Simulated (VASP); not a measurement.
## A vacancy on the O site in KTaO3

Aim: the formation energy and local structure of a vacancy on the O site in KTaO3. The start is a cell from a database of measured crystal structures.

Program: VASP 6.6.1. Level of theory: PBE; plane waves and PAW (Ta, K_pv, O), in the first sound run; inputs show where later runs differ. Results are calculated unless marked as measured.

### Step 1. The host crystal

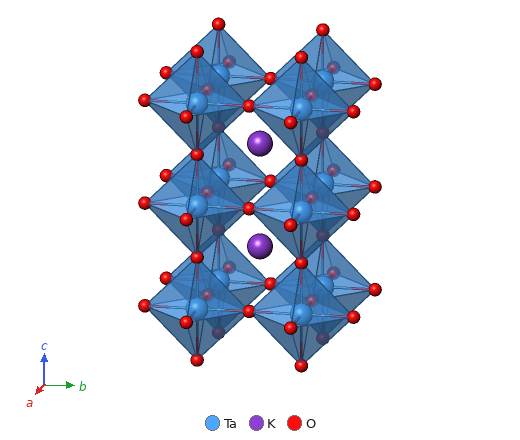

The starting structure, seen slightly off an axis (tantalum blue, potassium purple, oxygen red). 1×1×2 cells are drawn. Some periodic images of atoms are drawn too.

### Step 2. Relaxing the host crystal

The later steps need the crystal at this functional's own lattice; a raised cutoff keeps the stress reliable while the cell changes.

INCAR

```
SYSTEM = KTaO3
PREC = Accurate
ENCUT = 520
EDIFF = 1E-06
NELM = 120
ISMEAR = 0
SIGMA = 0.05
LREAL = .FALSE.
ALGO = Normal
GGA = PE
NBANDS = 21
LASPH = .TRUE.
LORBIT = 11
LWAVE = .FALSE.
LCHARG = .FALSE.
KPAR = 4
IBRION = 2
NSW = 40
ISIF = 3
EDIFFG = -0.02
POTIM = 0.4
```

POSCAR

```
KTaO3
1.0
    3.9883000000      0.0000000000      0.0000000000
    0.0000000000      3.9883000000      0.0000000000
    0.0000000000      0.0000000000      3.9883000000
Ta K O
1 1 3
Direct
    0.0000000000      0.0000000000      0.0000000000
    0.5000000000      0.5000000000      0.5000000000
    0.0000000000      0.0000000000      0.5000000000
    0.0000000000      0.5000000000      0.0000000000
    0.5000000000      0.0000000000      0.0000000000
```

KPOINTS

```
Automatic mesh
0
Gamma
5 5 5
0 0 0
```

PAW data sets: Ta, K_pv and O (PBE family, release 64).

The run is started by

```console
> mpirun -np 4 vasp_std
```

What it wrote:

```text
[banner, memory and clock lines left out]
running    4 mpi-ranks, on    1 nodes
 distrk:  each k-point on    1 cores,    4 groups
 distr:  one band on    1 cores,    1 groups

 POSCAR found type information on POSCAR TaK O
 POSCAR found :  3 types and       5 ions
 LDA part: xc-table for (Slater+PW92), standard interpolation
 POSCAR, INCAR and KPOINTS ok, starting setup
 FFT: planning ... GRIDC
 FFT: planning ... GRID_SOFT
 FFT: planning ... GRID
 WAVECAR not read
 entering main loop
       N       E                     dE             d eps       ncg     rms          rms(c)
DAV:   1     0.200412569772E+03    0.20041E+03   -0.14641E+04   420   0.135E+03
DAV:   2    -0.361661382827E+02   -0.23658E+03   -0.22529E+03   577   0.318E+02
DAV:   3    -0.494703359928E+02   -0.13304E+02   -0.13258E+02   520   0.792E+01
DAV:   4    -0.495990822712E+02   -0.12875E+00   -0.12870E+00   548   0.845E+00
DAV:   5    -0.496000935675E+02   -0.10113E-02   -0.10113E-02   522   0.658E-01    0.345E+01
DAV:   6    -0.411760564744E+02    0.84240E+01   -0.42123E+01   500   0.375E+01    0.137E+01
DAV:   7    -0.410241037468E+02    0.15195E+00   -0.23423E+00   455   0.933E+00    0.872E+00
DAV:   8    -0.409220371625E+02    0.10207E+00   -0.37704E-01   510   0.452E+00    0.181E+00
DAV:   9    -0.409137792206E+02    0.82579E-02   -0.23554E-02   480   0.113E+00    0.325E-01
DAV:  10    -0.409128339091E+02    0.94531E-03   -0.70131E-03   526   0.529E-01    0.838E-02
DAV:  11    -0.409128662108E+02   -0.32302E-04   -0.36584E-04   514   0.132E-01    0.418E-02
DAV:  12    -0.409128749129E+02   -0.87021E-05   -0.12977E-05   505   0.283E-02    0.138E-02
DAV:  13    -0.409128719480E+02    0.29649E-05   -0.28906E-05   510   0.356E-02    0.303E-03
DAV:  14    -0.409128719517E+02   -0.36575E-08   -0.98102E-07   371   0.765E-03
   1 F= -.40912872E+02 E0= -.40912872E+02  d E =-.409129E+02
 curvature:   0.00 expect dE= 0.000E+00 dE for cont linesearch  0.000E+00
 trial: gam= 0.00000 g(F)=  0.000E+00 g(S)=  0.172E+00 ort = 0.000E+00 (trialstep = 0.100E+01)
 search vector abs. value=  0.172E+00
 bond charge predicted
       N       E                     dE             d eps       ncg     rms          rms(c)
DAV:   1    -0.415808322395E+02   -0.66796E+00   -0.13576E+01   490   0.291E+01    0.693E+00
DAV:   2    -0.410302168039E+02    0.55062E+00   -0.36094E+00   490   0.117E+01    0.413E+00
DAV:   3    -0.409430886100E+02    0.87128E-01   -0.28019E-01   470   0.360E+00    0.177E+00
DAV:   4    -0.409223139476E+02    0.20775E-01   -0.43225E-02   505   0.142E+00    0.297E-01
DAV:   5    -0.409217291265E+02    0.58482E-03   -0.25277E-03   455   0.308E-01    0.875E-02
DAV:   6    -0.409216251571E+02    0.10397E-03   -0.33278E-04   505   0.123E-01    0.144E-02
DAV:   7    -0.409216227415E+02    0.24157E-05   -0.47965E-06   524   0.151E-02    0.745E-03
DAV:   8    -0.409216217543E+02    0.98712E-06   -0.88173E-07   328   0.631E-03
   2 F= -.40921622E+02 E0= -.40921622E+02  d E =-.874980E-02
 trial-energy change:   -0.008750  1 .order   -0.013134   -0.171640    0.145372
 step:   0.5207(harm=  0.5414)  dis= 0.00000  next Energy=   -40.956941 (dE=-0.441E-01)
 bond charge predicted
       N       E                     dE             d eps       ncg     rms          rms(c)
DAV:   1    -0.411068551439E+02   -0.18523E+00   -0.31405E+00   475   0.142E+01    0.327E+00
DAV:   2    -0.409799727922E+02    0.12688E+00   -0.80683E-01   490   0.556E+00    0.192E+00
DAV:   3    -0.409614189712E+02    0.18554E-01   -0.52983E-02   455   0.165E+00    0.843E-01
DAV:   4    -0.409566244268E+02    0.47945E-02   -0.97412E-03   515   0.686E-01    0.131E-01
DAV:   5    -0.409565184605E+02    0.10597E-03   -0.12104E-03   460   0.211E-01    0.465E-02
DAV:   6    -0.409564893024E+02    0.29158E-04   -0.13656E-04   510   0.791E-02    0.837E-03
DAV:   7    -0.409564917547E+02   -0.24523E-05   -0.40392E-06   447   0.138E-02    0.395E-03
DAV:   8    -0.409564919055E+02   -0.15083E-06   -0.52931E-07   245   0.499E-03
   3 F= -.40956492E+02 E0= -.40956492E+02  d E =-.436200E-01
 curvature:  -0.27 expect dE=-0.101E-06 dE for cont linesearch -0.101E-06
 trial: gam= 0.00000 g(F)=  0.187E-65 g(S)=  0.373E-06 ort =-0.253E-03 (trialstep = 0.904E+00)
 search vector abs. value=  0.373E-06
 reached required accuracy - stopping structural energy minimisation
```

It took 9.4 s on 4 MPI ranks of Intel Xeon 6975P-C (Granite Rapids), shared host; peak memory 0.72 GiB.

Lines that name or quote the potential files are left out of all logs, and their timing lines are given in words.

From OUTCAR (step 2):

```text
ion  position               nearest neighbor table
   1  0.000  0.000  0.000-   3 1.99   4 1.99   5 1.99   3 1.99   4 1.99   5 1.99   2 3.45   2 3.45
                             2 3.45   2 3.45   2 3.45   2 3.45   2 3.45   2 3.45
   2  0.500  0.500  0.500-   3 2.82   4 2.82   5 2.82   4 2.82   5 2.82   3 2.82   5 2.82   5 2.82
                             3 2.82   4 2.82   4 2.82   3 2.82   1 3.45   1 3.45   1 3.45   1 3.45
   3  0.000  0.000  0.500-   1 1.99   1 1.99   2 2.82   2 2.82   2 2.82   2 2.82
   4  0.000  0.500  0.000-   1 1.99   1 1.99   2 2.82   2 2.82   2 2.82   2 2.82
   5  0.500  0.000  0.000-   1 1.99   1 1.99   2 2.82   2 2.82   2 2.82   2 2.82

  LATTYP: Found a simple cubic cell.
 ALAT       =     3.9883000000

 Subroutine GETGRP returns: Found 48 space group operations
 (whereof 48 operations were pure point group operations)

The static configuration has the point symmetry O_h .

 Found     10 irreducible k-points:

   k-points           NKPTS =     10   k-points in BZ     NKDIM =     10   number of bands    NBANDS=     21

   dimension x,y,z NGX =    30 NGY =   30 NGZ =   30
   dimension x,y,z NGXF=    60 NGYF=   60 NGZF=   60

   ENCUT  =  520.0 eV  38.22 Ry    6.18 a.u.   7.42  7.42  7.42*2*pi/ulx,y,z

   NELECT =      30.0000    total number of electrons

 k-points in reciprocal lattice and weights: Automatic mesh
   0.00000000  0.00000000  0.00000000       0.008
   0.20000000  0.00000000  0.00000000       0.048
   0.40000000  0.00000000  0.00000000       0.048
   0.20000000  0.20000000  0.00000000       0.096
   0.40000000  0.20000000  0.00000000       0.192
   0.40000000  0.40000000  0.00000000       0.096
   0.20000000  0.20000000  0.20000000       0.064
   0.40000000  0.20000000  0.20000000       0.192
   0.40000000  0.40000000  0.20000000       0.192
   0.40000000  0.40000000  0.40000000       0.064

 average (electrostatic) potential at core
       1 -41.2525       2 -10.8238       3 -73.1993       4 -73.1993       5 -73.1993

 E-fermi :   0.6432

 k-point     1 :       0.0000    0.0000    0.0000
  band No.  band energies     occupation
    ...
     11      -0.5495      2.00000
     12      -0.5495      2.00000
     13      -0.1871      2.00000
     14      -0.1871      2.00000
     15      -0.1871      2.00000
     16       2.4896      0.00000
     17       2.4896      0.00000
     18       2.4896      0.00000
     19       6.7385      0.00000
     20       6.7386      0.00000
    ...

 k-point     2 :       0.2000    0.0000    0.0000
  band No.  band energies     occupation
    ...
     11      -1.0844      2.00000
     12      -0.9716      2.00000
     13      -0.7026      2.00000
     14      -0.3122      2.00000
     15      -0.3122      2.00000
     16       2.5375      0.00000
     17       3.5141      0.00000
     18       3.5141      0.00000
     19       6.7523      0.00000
     20       7.3193      0.00000
    ...

 k-point     3 :       0.4000    0.0000    0.0000
  band No.  band energies     occupation
    ...
     11      -1.7531      2.00000
     12      -1.5475      2.00000
     13      -0.9327      2.00000
     14      -0.3871      2.00000
     15      -0.3871      2.00000
     16       2.6177      0.00000
     17       4.9422      0.00000
     18       4.9422      0.00000
     19       6.7694      0.00000
     20       8.2483      0.00000
    ...

  Total       -0.0040147     -0.0040147     -0.0040147     -0.0000000     -0.0000000      0.0000000
  in kB       -0.0981334     -0.0981334     -0.0981334     -0.0000000     -0.0000000      0.0000000
  external PRESSURE =      -0.0981334 kB  Pullay stress =       0.0000000 kB

  energy-cutoff  :      520.00
  volume of cell :       65.55
      direct lattice vectors                 reciprocal lattice vectors
     4.031943322 -0.000000000 -0.000000000     0.248019359  0.000000000 -0.000000000
    -0.000000000  4.031943322 -0.000000000     0.000000000  0.248019359  0.000000000
     0.000000000 -0.000000000  4.031943322     0.000000000  0.000000000  0.248019359

 POSITION                                       TOTAL-FORCE (eV/Angst)
 -----------------------------------------------------------------------------------
      0.00000      0.00000      0.00000        -0.000000      0.000000      0.000000
      2.01597      2.01597      2.01597         0.000000      0.000000      0.000000
      0.00000     -0.00000      2.01597        -0.000000     -0.000000      0.000000
     -0.00000      2.01597     -0.00000        -0.000000      0.000000      0.000000
      2.01597     -0.00000     -0.00000        -0.000000      0.000000      0.000000
 -----------------------------------------------------------------------------------
    total drift:                                0.000000     -0.000000      0.000000

  FREE ENERGIE OF THE ION-ELECTRON SYSTEM (eV)
  ---------------------------------------------------
  free  energy   TOTEN  =       -40.9564919055 eV

  energy  without entropy=      -40.9564919055  energy(sigma->0) =      -40.95649191

 reached required accuracy - stopping structural energy minimisation

 total charge
# of ion       s       p       d       tot
------------------------------------------
    1        0.659   1.154   3.193   5.006
    2        0.091   6.186   0.129   6.406
    3        1.561   3.496   0.000   5.057
    4        1.561   3.496   0.000   5.057
    5        1.561   3.496   0.000   5.057
--------------------------------------------------
tot          5.433  17.828   3.322  26.584

[... 3 further parts left out ...]
```

CONTCAR:

```
KTaO3
   1.00000000000000
     4.0319433215272511   -0.0000000000000000   -0.0000000000000000
    -0.0000000000000000    4.0319433215272511   -0.0000000000000000
     0.0000000000000000   -0.0000000000000000    4.0319433215272511
  Ta              K               O
     1     1     3
Direct
     0.0000000000000000    0.0000000000000000    0.0000000000000000
     0.5000000000000000    0.5000000000000000    0.5000000000000000
     0.0000000000000000    0.0000000000000000    0.5000000000000000
     0.0000000000000000    0.5000000000000000    0.0000000000000000
     0.5000000000000000    0.0000000000000000    0.0000000000000000
```

The gap is read on the k-mesh alone, so it is an upper bound where the band edges lie off the mesh. The data set Ta keeps the semicore shell frozen, which is cheaper and a little less accurate. The run keeps the 48 symmetry operations of its start, so it cannot find a distortion of lower symmetry.

Step by step:

```
step  energy less that of the first step (eV)  largest force (eV/Å)  pressure (GPa)  volume (Å³)
   1                                   0.0000                0.0000            6.88        63.44
   2                                  -0.0087                0.0000           -5.47        67.52
   3                                  -0.0436                0.0000           -0.01        65.55
```

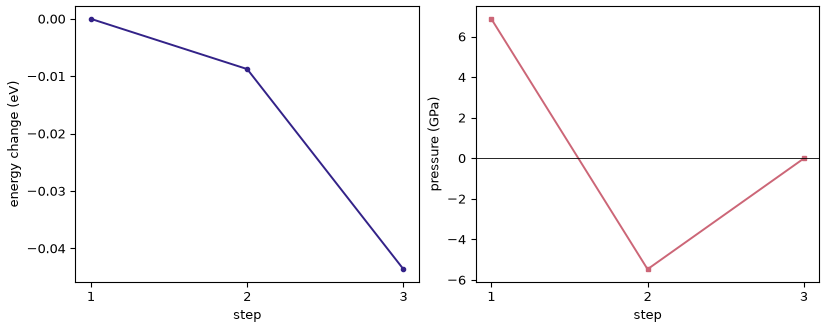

Energy and pressure along the relaxation.

```
conventional cell, symmetrised  before  after  change
                         a (Å)   3.988  4.032  +1.1 %
                         b (Å)   3.988  4.032  +1.1 %
                         c (Å)   3.988  4.032  +1.1 %
              volume (Å³/atom)   12.69  13.11  +3.3 %
```

The relaxed structure:

```xyz
5
Lattice="4.0319 0.0000 0.0000 0.0000 4.0319 0.0000 0.0000 0.0000 4.0319" Properties=species:S:1:pos:R:3 pbc="T T T"
Ta    0.0000    0.0000    0.0000
K     2.0160    2.0160    2.0160
O     0.0000    0.0000    2.0160
O     0.0000    2.0160    0.0000
O     2.0160    0.0000    0.0000
```

A gap read on the k-mesh alone can miss the band edges.

Numbers from this step:

```
electronic cycles              : 30
electrons                      : 30
free energy (TOTEN)            : -40.96 eV
Fermi energy                   : 0.6432 eV
metallic                       : no
gap on the k-mesh              : 2.139 eV
least direct gap on the k-mesh : 2.677 eV
```

The run ended after 3 ionic steps, 0.044 eV below its first step, once forces and stress met EDIFFG = -0.02.

[end of part 1 of 11]

[Lines on the potential files, build, host, timing and source positions are cut from VASP's logs without a mark.]

[Logs are printed without paths, hosts, clocks, repeated set-up lines and the standing remarks that a program may print on its own settings, such as how far it seeks lower states.]

[Hosts, paths, dates, database ids (printed as entryN), source tags and the programs' standing remarks are cut or masked in the printed files.]

[Runs that stopped without an error message from VASP are left out.]

[In band tables of VASP the shares of atoms and orbitals are scaled to a sum of 1 inside the atoms' spheres.]
